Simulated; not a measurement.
# Neighbours in AgI, shell by shell

AgI (space group I4̄m2, No. 119); a = 4.491 Å and c = 6.343 Å. Cell and atoms were relaxed with LDA.

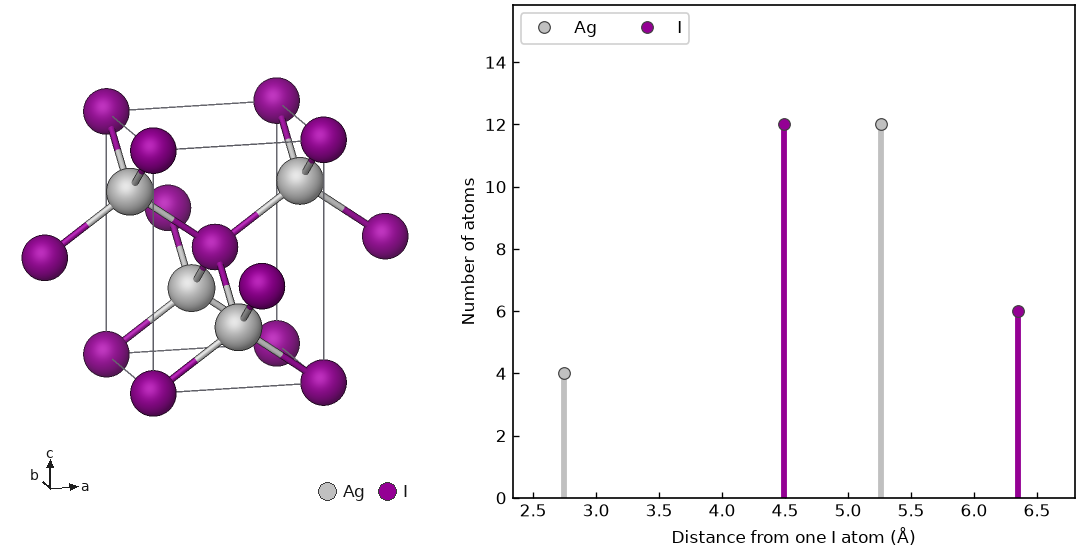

Counting outward from one I, the atoms come in shells: 4 Ag at 2.75 Å, 12 I at 4.49 Å, 12 Ag at 5.26 Å and 6 I at 6.35 Å. These are the distances at which a pair distribution function of the crystal peaks. The nearest other I atoms lie 4.49 Å away, 1.63 times as far as the first shell.

```
distance (Å)  element  atoms
       2.749       Ag      4
       4.489        I     12
       5.264       Ag     12
       6.348        I      6
```

Whether AgI takes this structure at room conditions isn't tested here.

Cost of the run (cell relaxation, LDA, AgI, 2 atoms, k-mesh 8×8×8, cutoff 420 eV): 5.5 s of wall time on 4 threads of Arm Neoverse V1, shared host.
